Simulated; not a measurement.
## A series of single points on InSe

System: InSe (4 atoms in the cell).
Method: DFT PBE, scalar-relativistic, plane waves, PAW, PAW set soft_1, no spin polarisation.

The 7 runs differ only in the geometry, by a shift of atoms along one path in a fixed cell. The shift s is measured from run 4: In2 moves along the Cartesian direction (0.11, 0.00, 0.99), and In1, Se3 and Se4 with it in fixed proportion. The structure derives from an entry of the Crystallography Open Database.

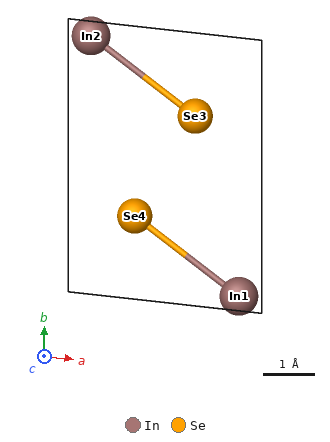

Figure 1. The structure of run 4 (ball-and-stick view of the cell of the calculation, set on other vectors, along the c axis; atoms are numbered from 1 in the order of the input). An atom can appear more than once, as a periodic image.

## Input of run 4
```yaml
crystal:
  lattice:
    - [5.7418854575, -2.0623790766, -0.1306417848]
    - [5.7418854575, 2.0623790766, -0.1306417848]
    - [-1.6623467844, 0.0, 5.4603689881]
  atoms:
    - { symbol: In, position: [0.8929731099, 0.8828288013, 0.0533034054] }
    - { symbol: In, position: [0.1070268901, 0.1171711987, 0.9466965946] }
    - { symbol: Se, position: [0.6760995333, 0.6565589937, 0.6952062322] }
    - { symbol: Se, position: [0.3239004667, 0.3434410063, 0.3047937678] }
basis:
  ecutwfc: 420
kpoints:
  mp_grid: { grid: [8, 8, 6] }
hamiltonian:
  xc: pbe
  pseudopotentials: { kind: paw, paw: { folder: soft_1 } }
scf:
  occupations: { method: gaussian, width: 0.05 }
output:
  forces: true
  stress: true
  eigenvalues: true
```

Command:
```bash
dft run input.yaml --threads 2 --pin off --max-ram 4096MiB --backend cpu --events-out ev --progress --plain --runs-dir out
```

Lattice vectors (Å) and fractional positions of run 4:
```
   5.741885   -2.062379   -0.130642
   5.741885    2.062379   -0.130642
  -1.662347    0.000000    5.460369
In  0.892973  0.882829  0.053303
In  0.107027  0.117171  0.946697
Se  0.676100  0.656559  0.695206
Se  0.323900  0.343441  0.304794
```

Run 2 differs from it as follows:
```diff
-    - { symbol: In, position: [0.8929731099, 0.8828288013, 0.0533034054] }
-    - { symbol: In, position: [0.1070268901, 0.1171711987, 0.9466965946] }
-    - { symbol: Se, position: [0.6760995333, 0.6565589937, 0.6952062322] }
-    - { symbol: Se, position: [0.3239004667, 0.3434410063, 0.3047937678] }
+    - { symbol: In, position: [0.8968368045, 0.886692496, 0.0731573398] }
+    - { symbol: In, position: [0.1031631955, 0.113307504, 0.9268426602] }
+    - { symbol: Se, position: [0.6827069663, 0.6631664267, 0.691909117] }
+    - { symbol: Se, position: [0.3172930337, 0.3368335733, 0.308090883] }
```

## Results, with one run withheld

```csv
run,shift s of In2 (Å),"free energy per atom, from the lowest run given (meV)",pressure (GPa),gap on the mesh (eV),force along the path (eV/Å)
1,−0.1620,16.03,−0.65,0.90,0.806
2,−0.1080,?,?,?,?
3,−0.0540,1.78,−0.13,1.03,0.259
4,0.0000,0.00,0.08,1.07,0.007
5,0.0540,1.52,0.26,1.10,−0.231
6,0.1080,6.17,0.40,1.11,−0.457
7,0.1620,13.82,0.49,1.09,−0.675
```

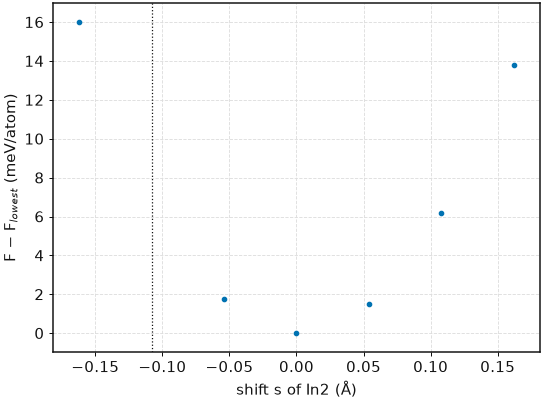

Figure 2. Free energy per atom of the runs given; the dotted line marks run 2.

What should run 2 give?

A cubic polynomial in the coordinate, fitted to the 6 runs given, misses them by at most 0.01 meV per atom. With x = s − 0.0180, it reads F = 0.13957 + 18.309 x + 558.95 x² − 184.31 x³ (meV per atom). At run 2 it gives 7.08 meV per atom, and the run itself gives 7.05. The slope of the fit gives a force −dF/ds of 0.525 eV/Å along the path (summed over the atoms that move), and the printed forces give 0.525 eV/Å. The fit has its minimum at s = 0.0018 Å. The gap on the mesh lies between 0.90 eV (run 1) and 1.11 eV (run 6); run 2 has 0.97 eV. These are gaps of this functional on this mesh, which can miss the band edges; they aren't the measured gap.

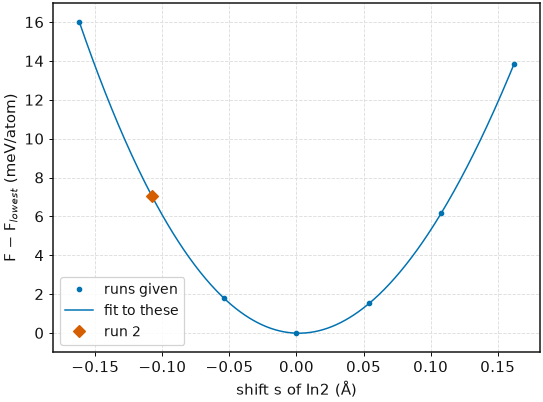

Figure 3. The fit and the withheld run.

## Output, shortened to warnings, some set-up lines, iterations and results (run 2)
```
Basis set: ecut = 420 eV, 2513 PW (Γ), exchange–correlation on 90×90×80 points (8 copies of the dense FFT grid, shifted against one another)
Symmetry: 2 space group operations
k-points: 196 of 384
Initial density: superposition of atomic densities (chi_scale 0.1, normalization cell, long waves kept (reshape's long-wave potential 0.05 eV rms))
[...]
SCF iter   1: F=—  HF=-22136.971231 eV  |F-HF|=—  |Δ(HF+E_count)|=         —  Δρ=3.85e-2  dr2=3.65e0  ethr=3.10e-3  ⟨swp⟩=6.6  Hψ=28683  notcnv=0
SCF iter   2: F=—  HF=-22136.039301 eV  |F-HF|=—  |Δ(HF+E_count)|=   9.32e-1  Δρ=1.57e-2  dr2=3.26e-1  ethr=3.10e-3  ⟨swp⟩=4.0  Hψ=13840  notcnv=0  defer=295
SCF iter   3: F=—  HF=-22135.931750 eV  |F-HF|=—  |Δ(HF+E_count)|=   1.08e-1  Δρ=6.73e-3  dr2=5.62e-2  ethr=5.63e-4  ⟨swp⟩=2.3  Hψ=13333  notcnv=0  defer=117
SCF iter   4: F=—  HF=-22135.921996 eV  |F-HF|=—  |Δ(HF+E_count)|=   9.75e-3  Δρ=1.35e-3  dr2=4.56e-3  ethr=9.69e-5  ⟨swp⟩=2.0  Hψ=13096  notcnv=0  defer=117
SCF iter   5: F=—  HF=-22135.922840 eV  |F-HF|=—  |Δ(HF+E_count)|=   8.44e-4  Δρ=6.18e-4  dr2=5.49e-4  ethr=7.86e-6  ⟨swp⟩=2.0  Hψ=12231  notcnv=0  defer=117
SCF iter   6: F=—  HF=-22135.923633 eV  |F-HF|=—  |Δ(HF+E_count)|=   7.93e-4  Δρ=1.53e-4  dr2=4.36e-5  ethr=9.47e-7  ⟨swp⟩=2.0  Hψ=8311  notcnv=0  defer=117
SCF iter   7: F=—  HF=-22135.923700 eV  |F-HF|=—  |Δ(HF+E_count)|=   6.69e-5  Δρ=4.19e-5  dr2=2.24e-6  ethr=7.52e-8  ⟨swp⟩=2.0  Hψ=10352  notcnv=0  defer=117
SCF iter   8: F=—  HF=-22135.923708 eV  |F-HF|=—  |Δ(HF+E_count)|=   8.49e-6  Δρ=7.43e-6  dr2=1.04e-7  ethr=3.87e-9  ⟨swp⟩=3.0  Hψ=11797  notcnv=0  defer=117
SCF iter   9: F=-22135.923708 eV  HF=-22135.923708 eV  |F-HF|=1.55e-8  |Δ(HF+E_count)|=   2.17e-7  Δρ=2.11e-6  dr2=6.45e-9  ethr=1.72e-10  ⟨swp⟩=8.6  Hψ=30549  notcnv=0
SCF 1 converged in 9 iterations: F = -22135.923708 eV  dr2 = 6.45e-9
SCF converged after 9 iterations
Free energy (F): -22135.923708 eV
Harris-Foulkes:  -22135.923708 eV  (|F-HF|=1.55e-8)
Internal energy: -22135.923708 eV  (E = F + TS)
E sigma→0 (E₀):  -22135.923708 eV
Fermi energy:    6.340658 eV
--- Per-component energies (eV) ---
  E_band       = -975.250469
  E_kinetic    = 654.991360
  E_local      = -8671.073953  (includes V_loc(G=0)·N_el)
  E_nonlocal   = -54.220721
  E_hartree    = 4191.543611
  E_xc         = -454.504810
  E_vxc        = -357.260774  (∫ρ·V_xc dr)
  E_paw        = -12678.844990  (= ΣΔE_a)
  E_vpaw       = -930.774438  (= ΣTr[D̂ρ^β])
  E_aug_tail   = -0.000454  (compensation charges beyond the density's cutoff)
  E_ewald      = -5123.813752
  E_smearing   = -0.000000  (= −TS)
  E_closure    = -0.000000  (closes the sum)
  Σ components = -22135.923708   (vs F -22135.923708, Δ=0.00e0)
--- Forces (eV/Å), atoms counted from 1 ---
  atom   1  In     0.00960877     0.23440437    -0.20067146
  atom   2  In    -0.00960877    -0.23440437     0.20067146
  atom   3  Se    -0.08270905     0.30634250     0.00988672
  atom   4  Se     0.08270905    -0.30634250    -0.00988672
  max |Σ_I F_I| component: 0.00e0 eV/Å
--- Stress (GPa, compression-positive) ---
       -0.751547       0.679822       0.151022
        0.679822      -0.243306      -0.986788
        0.151022      -0.986788      -0.145274
  P = ⅓ Tr σ = -0.3800 GPa (-3.800 kbar)
```

Cost: 7 timed runs behind this (PBE single point; inputs of 4 atoms) needed 44 to 49 s of wall time each (median 45 s), on 2 threads of Arm Neoverse N1. The hosts were shared, so the times are rough. The program was a development build.
